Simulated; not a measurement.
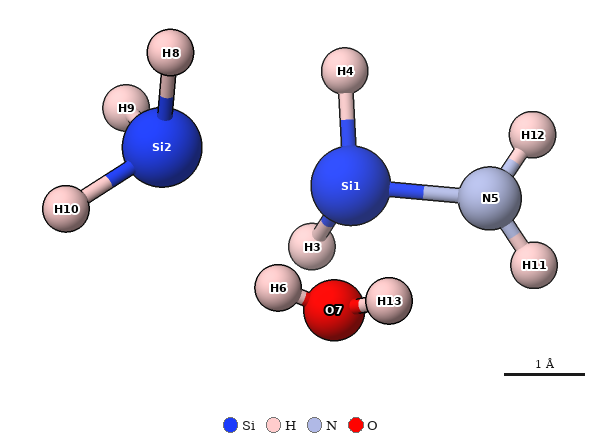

Fig. 1: The structure as given in the input (ball-and-stick view, seen at a tilt; atoms are numbered from 1 in the order of the input).

# Run report: Si₂NH₉O, geometry relaxation (part 1 of 2)

- system: Si₂NH₉O
- method: RKS PBE0-D4/def2-TZVP

The geometry is a transition state displaced along its imaginary mode. The reaction was set up to form Si1–O7 and Si2–H6 and to break Si1–Si2 and H6–O7 (atoms counted from 1 in the order of the input); sticks are drawn by distance alone. Figures and captions count atoms from 1; the log counts them from 0 in places.

**Input**
```yaml
crystal:
  periodic: [false, false, false]
  atoms:
    - {symbol: Si, position_ang: [-0.541475, 0.501135, 0.231048]}
    - {symbol: Si, position_ang: [0.274258, -1.995561, 0.337734]}
    - {symbol: H, position_ang: [-1.850622, 0.215039, -0.390440]}
    - {symbol: H, position_ang: [-0.437861, 0.282231, 1.654239]}
    - {symbol: N, position_ang: [-0.157797, 2.221273, 0.199616]}
    - {symbol: H, position_ang: [0.649334, -0.415713, -1.336593]}
    - {symbol: O, position_ang: [0.494926, 0.330234, -1.520768]}
    - {symbol: H, position_ang: [1.354769, -2.110261, 1.380689]}
    - {symbol: H, position_ang: [-1.007746, -2.363562, 0.980231]}
    - {symbol: H, position_ang: [0.560688, -3.162306, -0.611443]}
    - {symbol: H, position_ang: [-0.326330, 2.871333, -0.558723]}
    - {symbol: H, position_ang: [-0.289797, 2.698710, 1.081280]}
    - {symbol: H, position_ang: [1.277652, 0.927449, -1.446969]}
basis:
  gaussian: {orbitals: def2-TZVP}
hamiltonian: {xc: pbe0, dispersion: d4}
relax: {f_tol: 0.005, max_steps: 200}
```

Launch command:
```bash
dft run in.yaml --threads 8 --pin off --events-out ev --progress --plain --max-ram 19148MiB
```

**The program's output**
```
Functional definition: PBE0
  name "PBE0"
  cite "Adamo & Barone, J. Chem. Phys. 110, 6158 (1999) doi:10.1063/1.478522"
  cite "Perdew, Burke & Ernzerhof, Phys. Rev. Lett. 77, 3865 (1996) doi:10.1103/PhysRevLett.77.3865"
  parent pbe
  parameter a = 0.25
  parameter kappa = 0.804
  parameter beta = 0.06672455060314922
  exchange = (1 - a)*pbe_x(kappa = kappa, mu = beta*pi^2/3) + a*exact_x
  correlation = pbe_c(beta = beta)
1238 factors; their error is unknown
mean field evaluation 1: about -19418.7757 eV, gradient 7.3e1 eV
mean field evaluation 2: about -19408.7964 eV, gradient 9.8e1 eV
mean field evaluation 4: about -19427.8498 eV, gradient 3.5e0 eV
mean field evaluation 8: about -19427.8785 eV, gradient 3.9e-2 eV
mean field evaluation 16: about -19427.9463 eV, gradient 1.0e-4 eV
mean field -19427.94629846 eV, -713.9638577335 hartree, gradient 1.5e-5 eV, S^2 0.000000; 0 other end points of the search recorded, 0 dependent functions left out
the calculation of the forces begins
reference -19427.94633439 eV, -713.9638590540 hartree; 26, 26 occupied and 164, 164 virtual orbitals, 1238 factors
relax step   1: F+E_penalty+E_count = -19428.16780345 eV  Δ(F+E_penalty+E_count) = +0.000e0 eV  max|allowed force component| = 1.859e1 eV/Å  Δτ_max = 0.0000 Å  (28 SCF iters, accepted)
these checks for a lower state are left out or cut short: starts, cluster_reference, orbital_swaps, neighbouring_geometries, increment
1238 factors; their error is unknown
mean field -19429.69416853 eV, -714.0280907739 hartree, gradient 1.7e-5 eV, S^2 0.000000; 0 other end points of the search recorded, 0 dependent functions left out
[... from here on the field's lines of each further geometry are left out, up to the last ...]
relax step   2: F+E_penalty+E_count = -19429.91406008 eV  Δ(F+E_penalty+E_count) = -1.746e0 eV  max|allowed force component| = 5.672e-1 eV/Å  Δτ_max = 0.1940 Å  (35 SCF iters, accepted)
relax step   3: F+E_penalty+E_count = -19430.15542247 eV  Δ(F+E_penalty+E_count) = -2.414e-1 eV  max|allowed force component| = 1.516e0 eV/Å  Δτ_max = 0.1947 Å  (30 SCF iters, accepted)
relax step   4: F+E_penalty+E_count = -19430.40751839 eV  Δ(F+E_penalty+E_count) = -2.521e-1 eV  max|allowed force component| = 1.342e0 eV/Å  Δτ_max = 0.1906 Å  (30 SCF iters, accepted)
relax step   5: F+E_penalty+E_count = -19430.63667462 eV  Δ(F+E_penalty+E_count) = -2.292e-1 eV  max|allowed force component| = 6.949e-1 eV/Å  Δτ_max = 0.1914 Å  (30 SCF iters, accepted)
relax step   6: F+E_penalty+E_count = -19430.81678461 eV  Δ(F+E_penalty+E_count) = -1.801e-1 eV  max|allowed force component| = 5.725e-1 eV/Å  Δτ_max = 0.1998 Å  (29 SCF iters, accepted)
relax step   7: F+E_penalty+E_count = -19430.89326181 eV  Δ(F+E_penalty+E_count) = -7.648e-2 eV  max|allowed force component| = 1.436e0 eV/Å  Δτ_max = 0.1946 Å  (29 SCF iters, accepted)
relax step   8: F+E_penalty+E_count = -19430.97265452 eV  Δ(F+E_penalty+E_count) = -7.939e-2 eV  max|allowed force component| = 4.054e-1 eV/Å  Δτ_max = 0.2000 Å  (36 SCF iters, accepted)
relax step   9: F+E_penalty+E_count = -19430.98680651 eV  Δ(F+E_penalty+E_count) = -1.415e-2 eV  max|allowed force component| = 2.252e-1 eV/Å  Δτ_max = 0.2000 Å  (29 SCF iters, accepted)
relax step  10: F+E_penalty+E_count = -19430.99894433 eV  Δ(F+E_penalty+E_count) = -1.214e-2 eV  max|allowed force component| = 7.506e-1 eV/Å  Δτ_max = 0.1584 Å  (29 SCF iters, accepted)
relax step  11: F+E_penalty+E_count = -19431.01520741 eV  Δ(F+E_penalty+E_count) = -1.626e-2 eV  max|allowed force component| = 1.628e-1 eV/Å  Δτ_max = 0.1113 Å  (30 SCF iters, accepted)
relax step  12: F+E_penalty+E_count = -19431.02367767 eV  Δ(F+E_penalty+E_count) = -8.470e-3 eV  max|allowed force component| = 1.567e-1 eV/Å  Δτ_max = 0.1252 Å  (28 SCF iters, accepted)
relax step  13: F+E_penalty+E_count = -19431.00447301 eV  Δ(F+E_penalty+E_count) = +1.920e-2 eV  max|allowed force component| = 1.392e0 eV/Å  Δτ_max = 0.1958 Å  (29 SCF iters, rejected (line search))
relax step  14: F+E_penalty+E_count = -19431.03918517 eV  Δ(F+E_penalty+E_count) = -1.551e-2 eV  max|allowed force component| = 1.171e-1 eV/Å  Δτ_max = 0.0978 Å  (28 SCF iters, accepted)
relax step  15: F+E_penalty+E_count = -19431.05022689 eV  Δ(F+E_penalty+E_count) = -1.104e-2 eV  max|allowed force component| = 4.732e-1 eV/Å  Δτ_max = 0.0951 Å  (29 SCF iters, accepted)
relax step  16: F+E_penalty+E_count = -19431.05928202 eV  Δ(F+E_penalty+E_count) = -9.055e-3 eV  max|allowed force component| = 5.877e-1 eV/Å  Δτ_max = 0.1380 Å  (29 SCF iters, accepted)
relax step  17: F+E_penalty+E_count = -19431.06694655 eV  Δ(F+E_penalty+E_count) = -7.665e-3 eV  max|allowed force component| = 9.911e-1 eV/Å  Δτ_max = 0.1349 Å  (28 SCF iters, accepted)
relax step  18: F+E_penalty+E_count = -19431.07541168 eV  Δ(F+E_penalty+E_count) = -8.465e-3 eV  max|allowed force component| = 2.359e-1 eV/Å  Δτ_max = 0.2000 Å  (29 SCF iters, accepted)
relax step  19: F+E_penalty+E_count = -19431.10703349 eV  Δ(F+E_penalty+E_count) = -3.162e-2 eV  max|allowed force component| = 2.202e-1 eV/Å  Δτ_max = 0.2000 Å  (28 SCF iters, accepted)
relax step  20: F+E_penalty+E_count = -19431.11641289 eV  Δ(F+E_penalty+E_count) = -9.379e-3 eV  max|allowed force component| = 1.157e-1 eV/Å  Δτ_max = 0.2000 Å  (29 SCF iters, accepted)
relax step  21: F+E_penalty+E_count = -19431.12155338 eV  Δ(F+E_penalty+E_count) = -5.140e-3 eV  max|allowed force component| = 7.653e-2 eV/Å  Δτ_max = 0.0527 Å  (30 SCF iters, accepted)
relax step  22: F+E_penalty+E_count = -19431.12390106 eV  Δ(F+E_penalty+E_count) = -2.348e-3 eV  max|allowed force component| = 5.690e-2 eV/Å  Δτ_max = 0.0731 Å  (30 SCF iters, accepted)
relax step  23: F+E_penalty+E_count = -19431.12126026 eV  Δ(F+E_penalty+E_count) = +2.641e-3 eV  max|allowed force component| = 6.215e-1 eV/Å  Δτ_max = 0.0561 Å  (29 SCF iters, rejected (line search))
relax step  24: F+E_penalty+E_count = -19431.12473691 eV  Δ(F+E_penalty+E_count) = -8.358e-4 eV  max|allowed force component| = 5.031e-2 eV/Å  Δτ_max = 0.0274 Å  (29 SCF iters, accepted)
relax step  25: F+E_penalty+E_count = -19431.12163682 eV  Δ(F+E_penalty+E_count) = +3.100e-3 eV  max|allowed force component| = 6.777e-1 eV/Å  Δτ_max = 0.0976 Å  (29 SCF iters, rejected (line search))
relax step  26: F+E_penalty+E_count = -19431.12603437 eV  Δ(F+E_penalty+E_count) = -1.297e-3 eV  max|allowed force component| = 3.332e-2 eV/Å  Δτ_max = 0.0485 Å  (30 SCF iters, accepted)
relax step  27: F+E_penalty+E_count = -19431.12661591 eV  Δ(F+E_penalty+E_count) = -5.815e-4 eV  max|allowed force component| = 2.376e-1 eV/Å  Δτ_max = 0.0487 Å  (29 SCF iters, accepted)
relax step  28: F+E_penalty+E_count = -19431.12756691 eV  Δ(F+E_penalty+E_count) = -9.510e-4 eV  max|allowed force component| = 2.885e-1 eV/Å  Δτ_max = 0.0732 Å  (30 SCF iters, accepted)
relax step  29: F+E_penalty+E_count = -19431.10993169 eV  Δ(F+E_penalty+E_count) = +1.764e-2 eV  max|allowed force component| = 3.879e-1 eV/Å  Δτ_max = 0.1125 Å  (29 SCF iters, rejected (line search))
relax step  30: F+E_penalty+E_count = -19431.13027967 eV  Δ(F+E_penalty+E_count) = -2.713e-3 eV  max|allowed force component| = 9.236e-2 eV/Å  Δτ_max = 0.0562 Å  (30 SCF iters, accepted)
relax step  31: F+E_penalty+E_count = -19431.13151573 eV  Δ(F+E_penalty+E_count) = -1.236e-3 eV  max|allowed force component| = 5.448e-2 eV/Å  Δτ_max = 0.0415 Å  (30 SCF iters, accepted)
relax step  32: F+E_penalty+E_count = -19431.13076275 eV  Δ(F+E_penalty+E_count) = +7.530e-4 eV  max|allowed force component| = 3.824e-1 eV/Å  Δτ_max = 0.0820 Å  (30 SCF iters, rejected (line search))
relax step  33: F+E_penalty+E_count = -19431.13279717 eV  Δ(F+E_penalty+E_count) = -1.281e-3 eV  max|allowed force component| = 3.831e-2 eV/Å  Δτ_max = 0.0410 Å  (29 SCF iters, accepted)
relax step  34: F+E_penalty+E_count = -19431.13362847 eV  Δ(F+E_penalty+E_count) = -8.313e-4 eV  max|allowed force component| = 1.022e-1 eV/Å  Δτ_max = 0.0412 Å  (30 SCF iters, accepted)
relax step  35: F+E_penalty+E_count = -19431.13329566 eV  Δ(F+E_penalty+E_count) = +3.328e-4 eV  max|allowed force component| = 3.196e-1 eV/Å  Δτ_max = 0.0631 Å  (30 SCF iters, rejected (line search))
relax step  36: F+E_penalty+E_count = -19431.13458304 eV  Δ(F+E_penalty+E_count) = -9.546e-4 eV  max|allowed force component| = 6.828e-2 eV/Å  Δτ_max = 0.0308 Å  (30 SCF iters, accepted)
relax step  37: F+E_penalty+E_count = -19431.13528200 eV  Δ(F+E_penalty+E_count) = -6.990e-4 eV  max|allowed force component| = 5.420e-2 eV/Å  Δτ_max = 0.0309 Å  (30 SCF iters, accepted)
relax step  38: F+E_penalty+E_count = -19431.13654258 eV  Δ(F+E_penalty+E_count) = -1.261e-3 eV  max|allowed force component| = 6.671e-2 eV/Å  Δτ_max = 0.0475 Å  (30 SCF iters, accepted)
relax step  39: F+E_penalty+E_count = -19431.13760935 eV  Δ(F+E_penalty+E_count) = -1.067e-3 eV  max|allowed force component| = 2.126e-1 eV/Å  Δτ_max = 0.0683 Å  (30 SCF iters, accepted)
relax step  40: F+E_penalty+E_count = -19431.13765807 eV  Δ(F+E_penalty+E_count) = -4.871e-5 eV  max|allowed force component| = 3.039e-1 eV/Å  Δτ_max = 0.0540 Å  (30 SCF iters, accepted)
relax step  41: F+E_penalty+E_count = -19431.14030680 eV  Δ(F+E_penalty+E_count) = -2.649e-3 eV  max|allowed force component| = 1.113e-1 eV/Å  Δτ_max = 0.0463 Å  (30 SCF iters, accepted)
relax step  42: F+E_penalty+E_count = -19431.14171542 eV  Δ(F+E_penalty+E_count) = -1.409e-3 eV  max|allowed force component| = 7.491e-2 eV/Å  Δτ_max = 0.0738 Å  (30 SCF iters, accepted)
relax step  43: F+E_penalty+E_count = -19431.14108810 eV  Δ(F+E_penalty+E_count) = +6.273e-4 eV  max|allowed force component| = 1.030e-1 eV/Å  Δτ_max = 0.0117 Å  (31 SCF iters, rejected (line search))
relax step  44: F+E_penalty+E_count = -19431.14231685 eV  Δ(F+E_penalty+E_count) = -6.014e-4 eV  max|allowed force component| = 3.234e-2 eV/Å  Δτ_max = 0.0057 Å  (31 SCF iters, accepted)
relax step  45: F+E_penalty+E_count = -19431.14321294 eV  Δ(F+E_penalty+E_count) = -8.961e-4 eV  max|allowed force component| = 5.178e-2 eV/Å  Δτ_max = 0.0477 Å  (30 SCF iters, accepted)
relax step  46: F+E_penalty+E_count = -19431.14163807 eV  Δ(F+E_penalty+E_count) = +1.575e-3 eV  max|allowed force component| = 4.107e-1 eV/Å  Δτ_max = 0.1252 Å  (29 SCF iters, rejected (line search))
relax step  47: F+E_penalty+E_count = -19431.14433323 eV  Δ(F+E_penalty+E_count) = -1.120e-3 eV  max|allowed force component| = 4.922e-2 eV/Å  Δτ_max = 0.0606 Å  (30 SCF iters, accepted)
relax step  48: F+E_penalty+E_count = -19431.14141656 eV  Δ(F+E_penalty+E_count) = +2.917e-3 eV  max|allowed force component| = 5.134e-1 eV/Å  Δτ_max = 0.0732 Å  (30 SCF iters, rejected (line search))
relax step  49: F+E_penalty+E_count = -19431.14509240 eV  Δ(F+E_penalty+E_count) = -7.592e-4 eV  max|allowed force component| = 3.253e-2 eV/Å  Δτ_max = 0.0366 Å  (30 SCF iters, accepted)
relax step  50: F+E_penalty+E_count = -19431.14553515 eV  Δ(F+E_penalty+E_count) = -4.428e-4 eV  max|allowed force component| = 8.164e-2 eV/Å  Δτ_max = 0.0361 Å  (30 SCF iters, accepted)
relax step  51: F+E_penalty+E_count = -19431.14523641 eV  Δ(F+E_penalty+E_count) = +2.987e-4 eV  max|allowed force component| = 1.941e-1 eV/Å  Δτ_max = 0.0480 Å  (30 SCF iters, rejected (line search))
relax step  52: F+E_penalty+E_count = -19431.14592838 eV  Δ(F+E_penalty+E_count) = -3.932e-4 eV  max|allowed force component| = 2.933e-2 eV/Å  Δτ_max = 0.0240 Å  (31 SCF iters, accepted)
relax step  53: F+E_penalty+E_count = -19431.14618815 eV  Δ(F+E_penalty+E_count) = -2.598e-4 eV  max|allowed force component| = 3.316e-2 eV/Å  Δτ_max = 0.0274 Å  (30 SCF iters, accepted)
relax step  54: F+E_penalty+E_count = -19431.14629687 eV  Δ(F+E_penalty+E_count) = -1.087e-4 eV  max|allowed force component| = 4.494e-2 eV/Å  Δτ_max = 0.0238 Å  (31 SCF iters, accepted)
relax step  55: F+E_penalty+E_count = -19431.14636440 eV  Δ(F+E_penalty+E_count) = -6.753e-5 eV  max|allowed force component| = 2.172e-2 eV/Å  Δτ_max = 0.0057 Å  (32 SCF iters, accepted)
relax step  56: F+E_penalty+E_count = -19431.14640565 eV  Δ(F+E_penalty+E_count) = -4.125e-5 eV  max|allowed force component| = 1.798e-2 eV/Å  Δτ_max = 0.0052 Å  (32 SCF iters, accepted)
relax step  57: F+E_penalty+E_count = -19431.14644584 eV  Δ(F+E_penalty+E_count) = -4.019e-5 eV  max|allowed force component| = 1.672e-2 eV/Å  Δτ_max = 0.0103 Å  (31 SCF iters, accepted)
relax step  58: F+E_penalty+E_count = -19431.14650119 eV  Δ(F+E_penalty+E_count) = -5.535e-5 eV  max|allowed force component| = 1.105e-2 eV/Å  Δτ_max = 0.0355 Å  (30 SCF iters, accepted)
relax step  59: F+E_penalty+E_count = -19431.14655082 eV  Δ(F+E_penalty+E_count) = -4.963e-5 eV  max|allowed force component| = 1.118e-2 eV/Å  Δτ_max = 0.0119 Å  (31 SCF iters, accepted)
relax step  60: F+E_penalty+E_count = -19431.14659107 eV  Δ(F+E_penalty+E_count) = -4.024e-5 eV  max|allowed force component| = 7.883e-3 eV/Å  Δτ_max = 0.0056 Å  (32 SCF iters, accepted)
relax step  61: F+E_penalty+E_count = -19431.14663385 eV  Δ(F+E_penalty+E_count) = -4.279e-5 eV  max|allowed force component| = 6.045e-3 eV/Å  Δτ_max = 0.0180 Å  (31 SCF iters, accepted)
relax step  62: F+E_penalty+E_count = -19431.14664767 eV  Δ(F+E_penalty+E_count) = -1.381e-5 eV  max|allowed force component| = 6.687e-3 eV/Å  Δτ_max = 0.0154 Å  (31 SCF iters, accepted)
relax step  63: F+E_penalty+E_count = -19431.14665889 eV  Δ(F+E_penalty+E_count) = -1.122e-5 eV  max|allowed force component| = 6.961e-3 eV/Å  Δτ_max = 0.0032 Å  (23 SCF iters, accepted)
the calculation of the forces begins
reference -19430.92697685 eV, -714.0733956438 hartree; 26, 26 occupied and 164, 164 virtual orbitals, 1238 factors
relax step  64: F+E_penalty+E_count = -19431.14666788 eV  Δ(F+E_penalty+E_count) = -8.993e-6 eV  max|allowed force component| = 4.431e-3 eV/Å  Δτ_max = 0.0053 Å  (32 SCF iters, accepted)
```

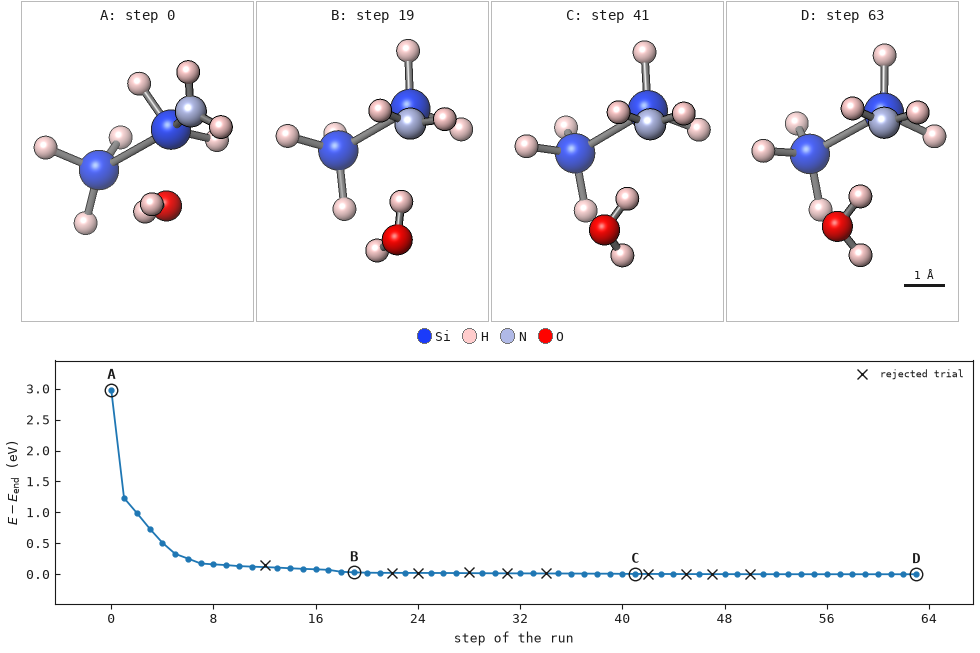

Fig. 2: Frames of the relaxation (ball-and-stick view, seen at a tilt) above the curves, on which the letters mark them (the first geometry is step 0 here and step 1 in the log).

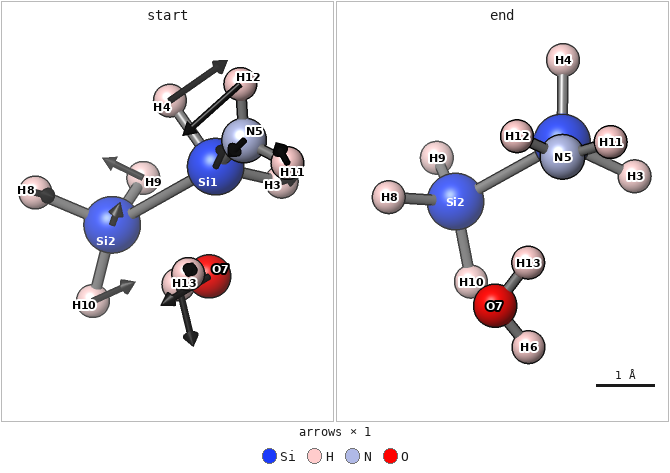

Fig. 3: Before (left) and after (right) the relaxation, at one scale (ball-and-stick view, seen at a tilt). The black arrows give the displacements, at true length. The energy falls by 2.979 eV in 63 geometry steps. Largest force component: 19 eV/Å at the start, 0.0044 eV/Å at the end. The line search rejected the trial steps at points 12, 22, 24, 28, 31, 34, 42, 45 and more (counted from 0) and went back. H12 moves most after the best rigid fit: 1.38 Å. Largest moves by element: H 1.38 Å, O 1.08 Å, Si 0.68 Å, N 0.57 Å. Among the contacts that change: Si1–Si2 2.629 → 2.347 Å, H6–O7 0.784 → 0.959 Å, Si1–H4 1.444 → 1.495 Å, Si2–H10 1.531 → 1.483 Å. Among the angles that change: Si2–Si1–N5 149.3° → 110.3°, Si2–Si1–H4 78.1° → 109.2°, Si1–Si2–H10 139.2° → 112.4°. (Atoms are counted from 1 in the order of the input.)

```
1238 factors; their error is unknown
mean field -19430.92694036 eV, -714.0733943029 hartree, gradient 7.9e-5 eV, S^2 0.000000; 1 other end points of the search recorded, 0 dependent functions left out
the calculation of the forces begins
reference -19430.92697685 eV, -714.0733956438 hartree; 26, 26 occupied and 164, 164 virtual orbitals, 1238 factors
Total energy: -19431.14670437 eV, -714.0814704812 hartree
Atom 0 at    -1.069550     0.326055     0.644266 Å, force     0.002104     0.002810     0.000854 eV/Å
Atom 1 at     0.159929    -1.672369     0.602830 Å, force     0.000476    -0.000485     0.000384 eV/Å
Atom 2 at    -2.205879     0.287823    -0.316665 Å, force     0.000756    -0.000545     0.000551 eV/Å
Atom 3 at    -1.658116     0.514210     2.005424 Å, force     0.000053    -0.000414    -0.000687 eV/Å
Atom 4 at    -0.066210     1.667097     0.136394 Å, force    -0.002188     0.002194    -0.001583 eV/Å
Atom 5 at     1.048047    -0.064364    -2.584553 Å, force    -0.000920     0.001661     0.001247 eV/Å
Atom 6 at     1.453355     0.106277    -1.732258 Å, force    -0.001284     0.002232     0.003156 eV/Å
Atom 7 at     1.572603    -1.424813     0.990302 Å, force    -0.001568    -0.000038    -0.000084 eV/Å
Atom 8 at    -0.447383    -2.574167     1.625272 Å, force     0.000852     0.000053    -0.000459 eV/Å
Atom 9 at     0.086526    -2.354966    -0.711421 Å, force    -0.000108    -0.000470    -0.000115 eV/Å
Atom 10 at    -0.540369     2.541328    -0.043671 Å, force     0.001421    -0.000904     0.000340 eV/Å
Atom 11 at     0.756090     1.849876     0.696181 Å, force    -0.001785    -0.001954     0.000828 eV/Å
Atom 12 at     0.910955     0.798013    -1.312201 Å, force     0.002191    -0.004139    -0.004432 eV/Å
Dipole moment:    -0.280211     0.445384    -0.001493 e Å
```

Timing: the PBE0-D4/def2-TZVP run behind this (13 atoms in its input) needed 92 s of wall time on 8 threads of Arm Neoverse V2. The host was shared, and the program was a development build.
